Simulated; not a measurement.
Run report: NaGdO$_{2}$, geometry relaxation (part 1 of 3)

NaGdO$_{2}$ (I4₁/amd, 8 atoms in the cell), computed with DFT PBEsol, scalar-relativistic, plane waves, PAW, spin-polarised.

The structure derives from an entry of the Crystallography Open Database. Figures and captions count atoms from 1; the log counts them from 0 in places.

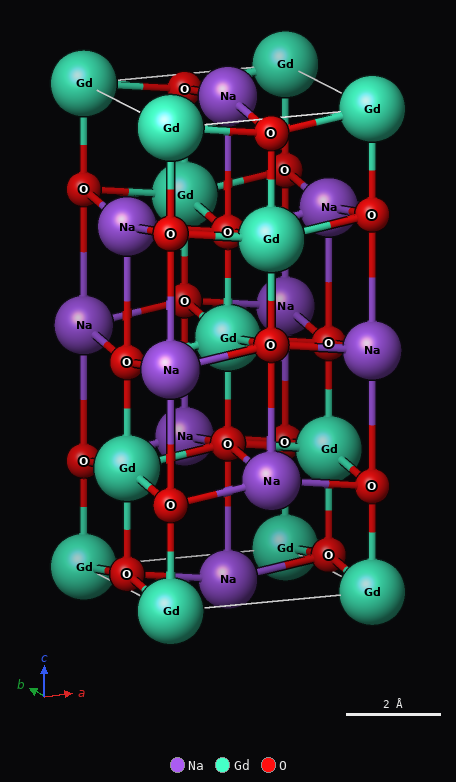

The input geometry (ball-and-stick view of the cell 2 times as large as that of the calculation, set on its symmetry axes, seen slightly off an axis). An atom can appear more than once, as a periodic image.

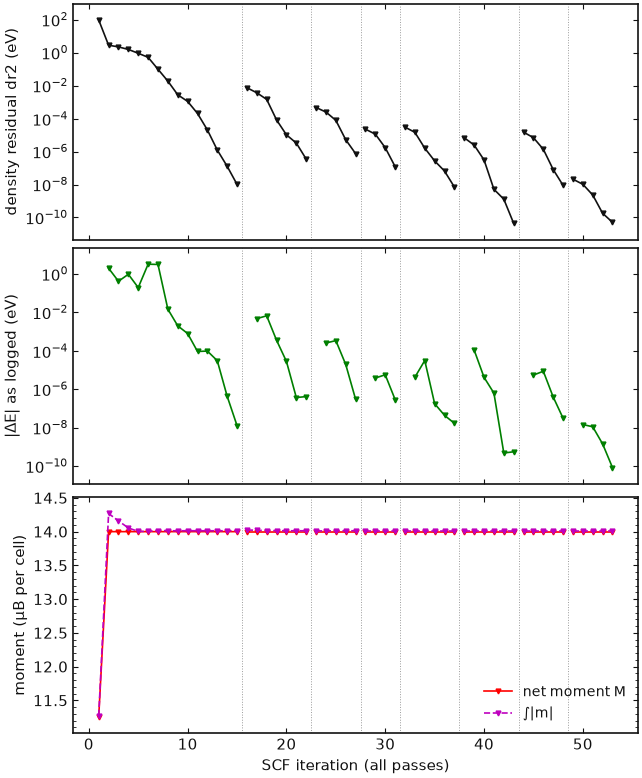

Convergence of the self-consistent field: density residual dr2, size of the energy change and magnetic moment against the SCF iteration. The dotted lines part the SCF passes of the relaxation: geometry steps, rejected trials and re-solves on a re-selected basis. The 8 passes take 4 to 15 iterations each, 53 in all. The net moment goes from 11.3 to 14.0 μB per cell.

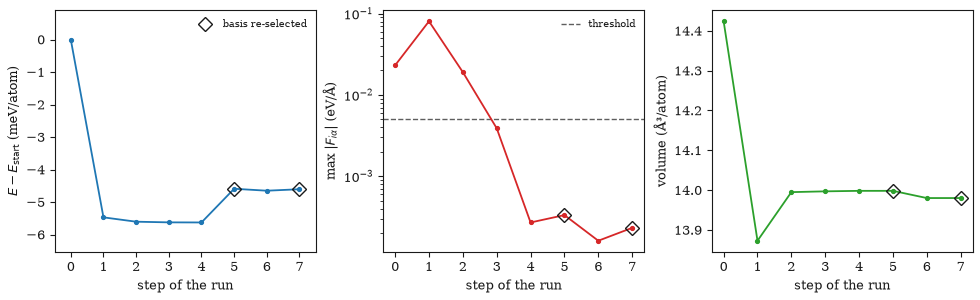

Progress of the relaxation, step by step (the first geometry is step 0 here and step 1 in the log).

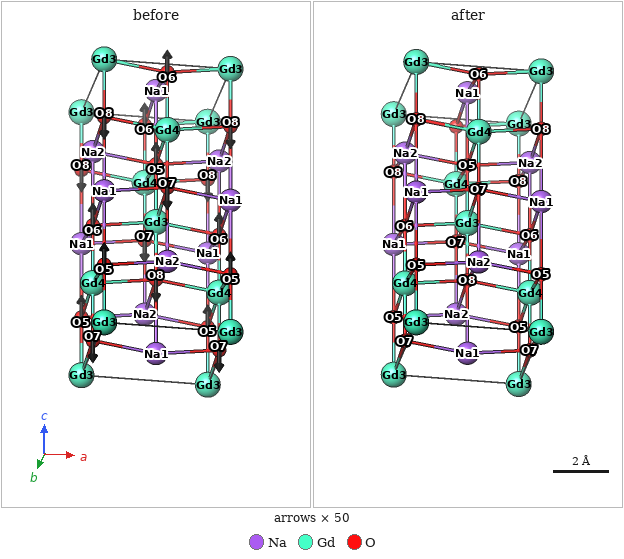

Before (left) and after (right) the relaxation, at one scale (ball-and-stick view of the cell 2 times as large as that of the calculation, set on its symmetry axes, seen at an oblique angle). The black arrows give the displacements (without the part carried along by the change of the cell), magnified 50 times. The largest moves relative to the cell, 0.018 Å, are those of O5, O6, O7 and O8. Na and Gd stay in place. The drawn cell changes as follows: a = b 4.676 → 4.626 Å (−1.1 %), c 10.554 → 10.451 Å (−1.0 %); the volume changes by −3.1 %. Distances before and after: Na1–O5 2.966 → 2.918 Å, Gd3–O6 2.361 → 2.333 Å, Na1–O6 2.361 → 2.333 Å, Gd3–O5 2.311 → 2.307 Å. The space group stays I4_1/amd (No. 141). Over 5 geometry steps the energy falls by 4.6 meV per atom. The largest force component goes from 0.023 to 0.00023 eV/Å. Pressure: −3.11 GPa at the start and −0.01 GPa at the end. The basis was re-selected once at an unchanged geometry, which shifts the energy a little without any move. The energy change given includes the shifts at the re-selections in mid-walk, which come without any move. A last SCF at the same geometry on a re-selected plane-wave basis shifts the energy by +0.0 meV per atom. (Atoms are counted from 1 in the order of the input.)

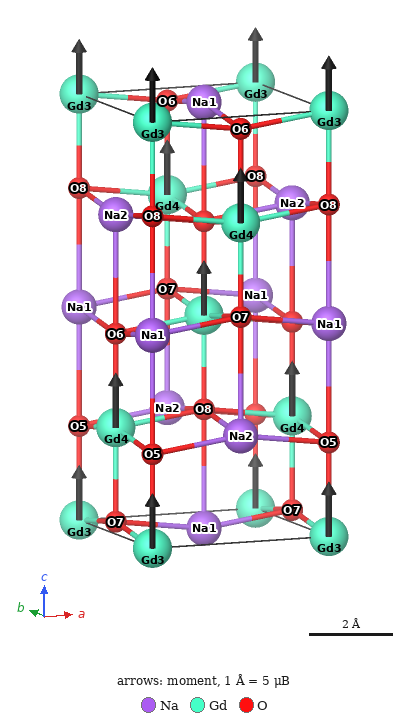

Magnetic moments of the sites as black arrows (ball-and-stick view of the cell 2 times as large as that of the calculation, set on its symmetry axes, seen slightly off an axis; atoms are numbered from 1 in the order of the input); small moments hardly show. The run is collinear, so the axis drawn is arbitrary. Site moments: Gd3, Gd4 (6.79 μB). They are counted near the atoms and needn't add up to the moment of the cell.

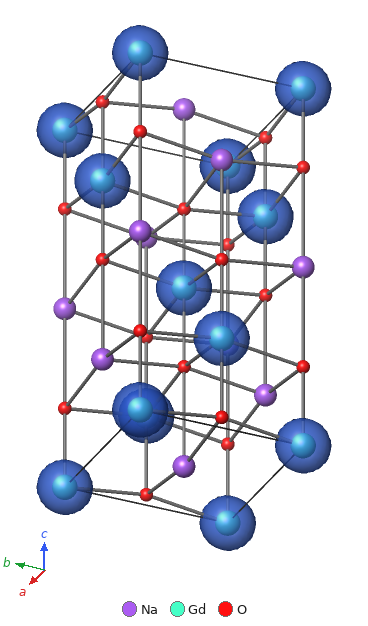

Isosurfaces of the magnetisation density (up minus down) at +1 (blue) and −1 e/Å³ (red), seen at an oblique angle. Sticks mark near contacts. The outline is the cell set on symmetry axes. The cell of the calculation (8 atoms) carries 14.0 μB net. Only one sign reaches the isovalue. In a PAW calculation such maps are meaningful between the atoms, not at the nuclei.

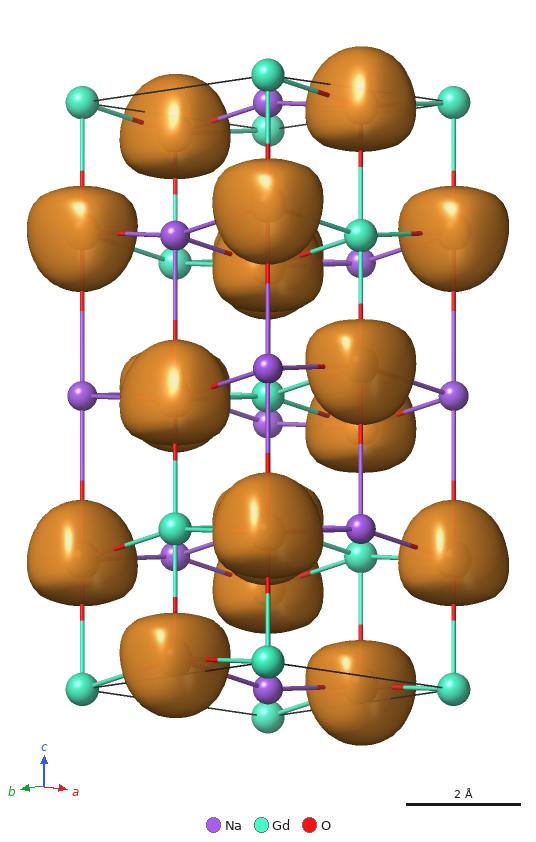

Isosurface of the electron localisation function at 0.65 (orange), seen at an oblique angle. Only the valence region is drawn (cores and ρ < 0.01 e/Å³ removed). Sticks mark near contacts. The outline is the cell set on symmetry axes. Values along the shortest contacts: Gd–O (2.31 Å): the ELF peaks at about 0.80 in the valence shell of O, 0.6 Å from its nucleus, and drops to about 0.15 between the two atoms.

The input that produced these results follows, with the program's output.

## Input
```yaml
crystal:
  lattice:
    - [-2.33809208, 2.33809208, 5.27702372]
    - [2.33809208, -2.33809208, 5.27702372]
    - [2.33809208, 2.33809208, -5.27702372]
  atoms:
    - { symbol: Na, position: [0.5, 0.5, 0.0] }
    - { symbol: Na, position: [0.25, 0.75, 0.5] }
    - { symbol: Gd, position: [0.0, 0.0, 0.0], spin: 7.47 }
    - { symbol: Gd, position: [0.75, 0.25, 0.5], spin: 7.47 }
    - { symbol: O, position: [0.219, 0.219, 0.0] }
    - { symbol: O, position: [0.969, 0.469, 0.5] }
    - { symbol: O, position: [0.531, 0.031, 0.5] }
    - { symbol: O, position: [0.781, 0.781, 0.0] }
basis:
  ecutwfc: 420
kpoints:
  mp_grid: { grid: [6, 6, 6] }
hamiltonian:
  xc: pbesol
scf:
  occupations: { method: gaussian, width: 0.02 }
  lower_state_search: "off"
output:
  forces: true
  stress: true
  eigenvalues: true
  populations: true
  hubbard: { sites: [{ species: Gd, l: f }] }
  write_density: true
  write_potential: true
  elf: true
  volumetric_format: npy
magnetization:
  spin_polarized: true
relax:
  adjacent_minimum: "off"
  f_tol: 0.005
  max_steps: 80
  cell: { stress_tol: 0.05 }
```

Run as:
```bash
dft run input.yaml --threads 8 --pin off --max-ram 14336MiB --backend cpu --events-out ev --progress --plain --runs-dir out
```

## What the program printed
```
Gd: projections on atomic orbitals take those of the free atom [Kr 4d10] 4f7 5s2 5p6 5d1 6s2, of charge +0.00 (hamiltonian.pseudopotentials.projection_atoms); the dataset's partial waves leave at most 2.5e-4 of an orbital's norm unspanned inside its sphere
Engine: dft, aarch64-unknown-linux-gnu
Pseudopotentials: kind: paw
Pseudopotential: Na, paw, valence charge 9, recommended cutoff 420 eV (normal), Na.paw
Pseudopotential: Gd, paw, valence charge 18, recommended cutoff 420 eV (normal), Gd.paw
Pseudopotential: O, paw, valence charge 6, recommended cutoff 420 eV (normal), O.paw
Functional definition: PBEsol
  exchange = pbesol_x
  correlation = pbesol_c
Crystal: 8 atoms, lattice volume = 115.391 Å³
Basis set: ecut = 420 eV, 2241 PW (Γ), exchange–correlation on 90×90×90 points (8 copies of the dense FFT grid, shifted against one another)
Bands: 56, of which v1, the nominal top of the filled ones, is band 39 counted from 1 (38 counted from 0)
Symmetry: 16 space group operations
Space group: I41/amd (ITA 141), of the structure as read, at distance tolerance 4.9e-5 Å
Magnetic group: BNS 141.551 (UNI 1211), of the structure as read, at distance tolerance 4.9e-5 Å
k-points: 30 of 216
Non-local potential: Na, projectors of the file, l = 0: 3, l = 1: 2, l = 2: 1
Non-local potential: Gd, projectors of the file, l = 0: 3, l = 1: 2, l = 2: 2, l = 3: 3
Non-local potential: O, projectors of the file, l = 0: 2, l = 1: 2, l = 2: 1
PAW form: soft (Blöchl's): semilocal exchange-correlation on the pseudo side does not see the compensation charge
PAW frozen core: Na, regenerated for the run's functional, and the local potential with it (the file was generated under x = pbe(κ = 0.804, μ = 0.2195149727645171), c = pbe(β = 0.06672455060314922))
PAW frozen core: Gd, regenerated for the run's functional, and the local potential with it (the file was generated under x = pbe(κ = 0.804, μ = 0.2195149727645171), c = pbe(β = 0.06672455060314922))
PAW frozen core: O, regenerated for the run's functional, and the local potential with it (the file was generated under x = pbe(κ = 0.804, μ = 0.2195149727645171), c = pbe(β = 0.06672455060314922))
PAW one-centre angular grid: Na, 110 points (default); XC on 64 Gauss nodes
PAW one-centre angular grid: Gd, 590 points (default); XC on 64 Gauss nodes
PAW one-centre angular grid: O, 110 points (default); XC on 64 Gauss nodes
Initial density: superposition of atomic densities (chi_scale 0.1, normalization cell, long waves kept (reshape's long-wave potential 0.00 eV rms))
Starting moments: Σ|m| = 14.94 μB on 2 of 8 sites
Initial wavefunctions: pseudopotential atomic-orbital guess
Functional: x = pbesol(κ = 0.804, μ = 0.12345679012345678), c = pbesol(β = 0.046)
SCF iter   1: F=—  HF=-23660.271205 eV  |F-HF|=—  |Δ(HF+E_count)|=         —  Δρ=1.99e-1 (↑1.99e-1 ↓1.29e-1)  dr2=9.56e1  dr2_m=1.12e1  M=11.255 μB ∫|m|=11.271 μB  β_m=0.10  ethr=3.10e-3  ⟨swp⟩=6.0  Hψ=13596  notcnv=0
Mixer restart at iter 1: flushing history
preconditioner: auto → Kerker (q_TF=auto, 2.556 Å⁻¹)  [metal: Δε(μ)=0.003 eV  Ē_g=14.188 eV  σ=0.020 eV  W_gap=0.08  n_scr=32 (ndim 8)  ℏωp=28.9 eV  f_vac=0.000  D(μ)=50.12/eV (n_scr^D=1370)]
spin=Collinear: Kerker preconditioning applied to the charge; magnetization (m = ρ↑ − ρ↓) channel mixes plain (no charge-response kernel on spin).
SCF iter   2: F=—  HF=-23658.286910 eV  |F-HF|=—  |Δ(HF+E_count)|=    1.98e0  Δρ=1.86e-1 (↑1.66e-1 ↓1.86e-1)  dr2=2.82e0  dr2_m=3.20e1  M=14.000 μB ∫|m|=14.269 μB  β_m=0.29  ethr=3.10e-3  ⟨swp⟩=3.5  Hψ=7178  notcnv=0  defer=272
Mixer restart at iter 2: flushing history
preconditioner: auto → Resta (q_TF=auto, 2.556 Å⁻¹)  ε∞=4.9  [insulator: Δε(μ)=1.599 eV  Ē_g=14.573 eV  σ=0.020 eV  W_gap=1.00  n_scr=32 (ndim 8)  ℏωp=28.9 eV  f_vac=0.000  D(μ)=0.00/eV (n_scr^D=0)  ε∞_Penn≈4.9]
spin=Collinear: Resta preconditioning applied to the charge; magnetization (m = ρ↑ − ρ↓) channel mixes plain (no charge-response kernel on spin).
SCF iter   3: F=—  HF=-23657.870565 eV  |F-HF|=—  |Δ(HF+E_count)|=   4.16e-1  Δρ=1.38e-1 (↑1.21e-1 ↓1.38e-1)  dr2=2.23e0  dr2_m=1.70e1  M=14.000 μB ∫|m|=14.159 μB  β_m=0.47  ethr=3.10e-3  ⟨swp⟩=2.1  Hψ=6758  notcnv=0  defer=240
Mixer restart at iter 3: flushing history
SCF iter   4: F=—  HF=-23656.912451 eV  |F-HF|=—  |Δ(HF+E_count)|=   9.58e-1  Δρ=8.17e-2 (↑6.79e-2 ↓8.17e-2)  dr2=1.56e0  dr2_m=5.48e0  M=14.000 μB ∫|m|=14.055 μB  β_m=0.78  ethr=2.85e-3  ⟨swp⟩=2.0  Hψ=6516  notcnv=0  defer=240
Mixer restart at iter 4: flushing history
SCF iter   5: F=—  HF=-23656.717863 eV  |F-HF|=—  |Δ(HF+E_count)|=   1.95e-1  Δρ=2.94e-2 (↑2.19e-2 ↓2.94e-2)  dr2=9.16e-1  dr2_m=4.52e-1  M=14.000 μB ∫|m|=14.003 μB  β_m=0.30  ethr=2.00e-3  ⟨swp⟩=2.0  Hψ=5473  notcnv=0  defer=242
Mixer restart at iter 5: flushing history
spin-set hold released at iteration 5 (site moments contracting): the magnetisation degrees of freedom join the quasi-Newton model from the next iteration; the mixer history was flushed
SCF iter   6: F=—  HF=-23659.927688 eV  |F-HF|=—  |Δ(HF+E_count)|=    3.21e0  Δρ=2.13e-2 (↑1.59e-2 ↓2.13e-2)  dr2=5.19e-1  dr2_m=2.42e-1  M=14.000 μB ∫|m|=14.005 μB  β_m=0.65  ethr=1.17e-3  ⟨swp⟩=2.0  Hψ=5574  notcnv=0  defer=244
SCF iter   7: F=—  HF=-23663.034106 eV  |F-HF|=—  |Δ(HF+E_count)|=    3.11e0  Δρ=7.09e-3 (↑7.09e-3 ↓5.36e-3)  dr2=9.83e-2  dr2_m=2.79e-3  M=14.000 μB ∫|m|=14.016 μB  β_m=0.62  ethr=6.66e-4  ⟨swp⟩=3.1  Hψ=6763  notcnv=0  defer=246
SCF iter   8: F=—  HF=-23663.019482 eV  |F-HF|=—  |Δ(HF+E_count)|=   1.46e-2  Δρ=1.88e-3 (↑1.88e-3 ↓1.85e-3)  dr2=1.87e-2  dr2_m=8.39e-5  M=14.000 μB ∫|m|=14.014 μB  β_m=0.73  ethr=1.26e-4  ⟨swp⟩=2.6  Hψ=5960  notcnv=0  defer=243
SCF iter   9: F=—  HF=-23663.021472 eV  |F-HF|=—  |Δ(HF+E_count)|=   1.99e-3  Δρ=8.05e-4 (↑7.60e-4 ↓8.05e-4)  dr2=2.77e-3  dr2_m=4.64e-6  M=14.000 μB ∫|m|=14.012 μB  β_m=0.73  ethr=2.39e-5  ⟨swp⟩=2.7  Hψ=5297  notcnv=0  defer=241
SCF iter  10: F=—  HF=-23663.022264 eV  |F-HF|=—  |Δ(HF+E_count)|=   7.92e-4  Δρ=4.47e-4 (↑4.34e-4 ↓4.47e-4)  dr2=1.10e-3  dr2_m=4.11e-6  M=14.000 μB ∫|m|=14.014 μB  β_m=0.64  ethr=3.55e-6  ⟨swp⟩=2.6  Hψ=6374  notcnv=0  defer=238
SCF iter  11: F=—  HF=-23663.022172 eV  |F-HF|=—  |Δ(HF+E_count)|=   9.23e-5  Δρ=1.58e-4 (↑1.53e-4 ↓1.58e-4)  dr2=2.04e-4  dr2_m=7.47e-8  M=14.000 μB ∫|m|=14.013 μB  β_m=0.82  ethr=1.42e-6  ⟨swp⟩=2.3  Hψ=5825  notcnv=0  defer=238
SCF iter  12: F=—  HF=-23663.022269 eV  |F-HF|=—  |Δ(HF+E_count)|=   9.67e-5  Δρ=6.52e-5 (↑6.27e-5 ↓6.52e-5)  dr2=2.04e-5  dr2_m=5.76e-8  M=14.000 μB ∫|m|=14.013 μB  β_m=0.76  ethr=2.61e-7  ⟨swp⟩=2.0  Hψ=5188  notcnv=0  defer=238
SCF iter  13: F=—  HF=-23663.022238 eV  |F-HF|=—  |Δ(HF+E_count)|=   3.06e-5  Δρ=1.58e-5 (↑1.37e-5 ↓1.58e-5)  dr2=1.24e-6  dr2_m=1.88e-8  M=14.000 μB ∫|m|=14.013 μB  β_m=0.88  ethr=2.61e-8  ⟨swp⟩=2.0  Hψ=5512  notcnv=0  defer=238
SCF iter  14: F=—  HF=-23663.022238 eV  |F-HF|=—  |Δ(HF+E_count)|=   4.32e-7  Δρ=4.80e-6 (↑4.80e-6 ↓4.21e-6)  dr2=1.28e-7  dr2_m=1.87e-9  M=14.000 μB ∫|m|=14.013 μB  β_m=0.94  ethr=1.59e-9  ⟨swp⟩=2.0  Hψ=5228  notcnv=0  defer=238
SCF iter  15: F=-23663.022238 eV  HF=-23663.022238 eV  |F-HF|=3.39e-9  |Δ(HF+E_count)|=   1.28e-8  Δρ=1.52e-6 (↑1.52e-6 ↓1.50e-6)  dr2=1.02e-8  dr2_m=1.85e-10  M=14.000 μB ∫|m|=14.013 μB  ethr=1.28e-10  ⟨swp⟩=15.9  Hψ=22793  notcnv=0
SCF 1 converged in 15 iterations: F = -23663.022238 eV  dr2 = 1.02e-8
  greatest PAW one-centre occupation: 0.999 electrons in one spin orbital (limit 2), on the Na atom at site 1 (counted from 0), in its partial waves of l = 0
relax step   1: F+E_penalty+E_count = -23663.02223850 eV  Δ(F+E_penalty+E_count) = +0.000e0 eV  max|allowed force component| = 2.316e-2 eV/Å  Δτ_max = 0.0000 Å  P = -3.109 GPa  Ω = 115.391 Å³  (15 SCF iters, dr2 threshold 1.00e-7 eV, accepted)
```

Timing: the PBEsol cell relaxation behind this (8 atoms in its input) took 30 s of wall time on 8 threads of Arm Neoverse V1, with a peak memory of 0.84 GiB. The host was shared, so the time is rough. The program was a development build.
